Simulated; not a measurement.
Single-point calculation of C$_{2}$H$_{6}$FNSn

System: C$_{2}$H$_{6}$FNSn, multiplicity 9.
Method: UKS r2SCAN0/def2-SVPD.

Some settings of this run were made unusual or wrong on purpose. The geometry comes from this level: PBE0-D4/def2-TZVP.

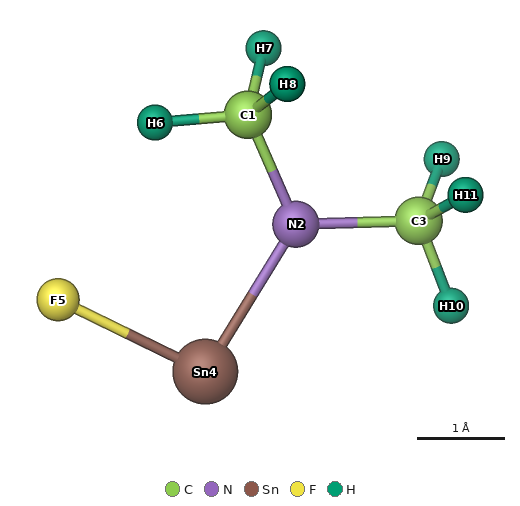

Figure 1. The structure (ball-and-stick view, seen at a tilt; atoms are numbered from 1 in the order of the input). Sticks mark near contacts.

Input
```yaml
crystal:
  periodic: [false, false, false]
  atoms:
    - {symbol: C, position_ang: [-0.965579, -0.045803, 0.614336]}
    - {symbol: N, position_ang: [0.177903, 0.190825, -0.229517]}
    - {symbol: C, position_ang: [1.171873, -0.847212, -0.153274]}
    - {symbol: Sn, position_ang: [0.432137, 1.794942, -1.427205]}
    - {symbol: F, position_ang: [-1.277803, 2.599710, -0.919463]}
    - {symbol: H, position_ang: [-1.682138, 0.770088, 0.515535]}
    - {symbol: H, position_ang: [-0.669948, -0.124670, 1.670243]}
    - {symbol: H, position_ang: [-1.468344, -0.986129, 0.346806]}
    - {symbol: H, position_ang: [1.562568, -0.960853, 0.867942]}
    - {symbol: H, position_ang: [2.020361, -0.625576, -0.809451]}
    - {symbol: H, position_ang: [0.764269, -1.822424, -0.455351]}
basis:
  gaussian: {orbitals: def2-SVPD}
magnetization: {spin_polarized: true, initial_magnetization: 8}
hamiltonian: {xc: {name: r2SCAN0}}
```

Run on 4 threads of Arm Neoverse V1, 23 GiB of memory available, shared host.

Command:
```bash
dft run in.yaml --threads 4 --pin off --events-out ev --progress --plain --max-ram 10444MiB
```

Log
```
Functional definition: r2SCAN0
  name "r2SCAN0"
  cite "Bursch, Neugebauer, Ehlert & Grimme, J. Chem. Phys. 156, 134105 (2022) doi:10.1063/5.0086040"
  cite "Furness, Kaplan, Ning, Perdew & Sun, J. Phys. Chem. Lett. 11, 8208 (2020) doi:10.1021/acs.jpclett.0c02405"
  cite "Furness, Kaplan, Ning, Perdew & Sun, J. Phys. Chem. Lett. 11, 9248 (2020) doi:10.1021/acs.jpclett.0c03077"
  parent r2scan
  parameter a = 0.25
  parameter k0 = 0.174
  parameter k1 = 0.065
  parameter a1 = 4.9479
  exchange = (1 - a)*r2scan_x(k0 = k0, k1 = k1, a1 = a1) + a*exact_x
  correlation = r2scan_c
1497 factors; their error is unknown
mean field evaluation 1: about -12169.7589 eV, gradient 3.6e1 eV
mean field evaluation 2: about -12125.3097 eV, gradient 8.8e1 eV
mean field evaluation 4: about -12177.7158 eV, gradient 1.2e1 eV
mean field evaluation 8: about -12178.6998 eV, gradient 3.8e-1 eV
mean field evaluation 16: about -12178.7939 eV, gradient 1.0e-2 eV
mean field evaluation 32: about -12178.7720 eV, gradient 2.1e0 eV
mean field evaluation 64: about -12178.7881 eV, gradient 1.3e-1 eV
mean field -12178.79392760 eV, -447.5624217564 hartree, gradient 3.5e-6 eV, S^2 20.019810; 6 other end points of the search recorded, 0 dependent functions left out
reference -12178.79394501 eV, -447.5624223963 hartree; 32, 24 occupied and 131, 139 virtual orbitals, 1497 factors
Total energy: -12178.79394501 eV, -447.5624223963 hartree
```

What the run reported

| quantity | value |
| --- | --- |
| outcome | converged |
| total energy | −12178.7939 eV |
| ⟨S²⟩ | 20.020 |
| SCF solution under orbital rotations | stable |
| wall time | 54 s (CPU time 3.5 min) |
| peak memory | 0.85 GiB |

Diagnosis

This input holds a deliberate fault: spin. The program still converged, but the numbers can't be taken as results for the intended system.
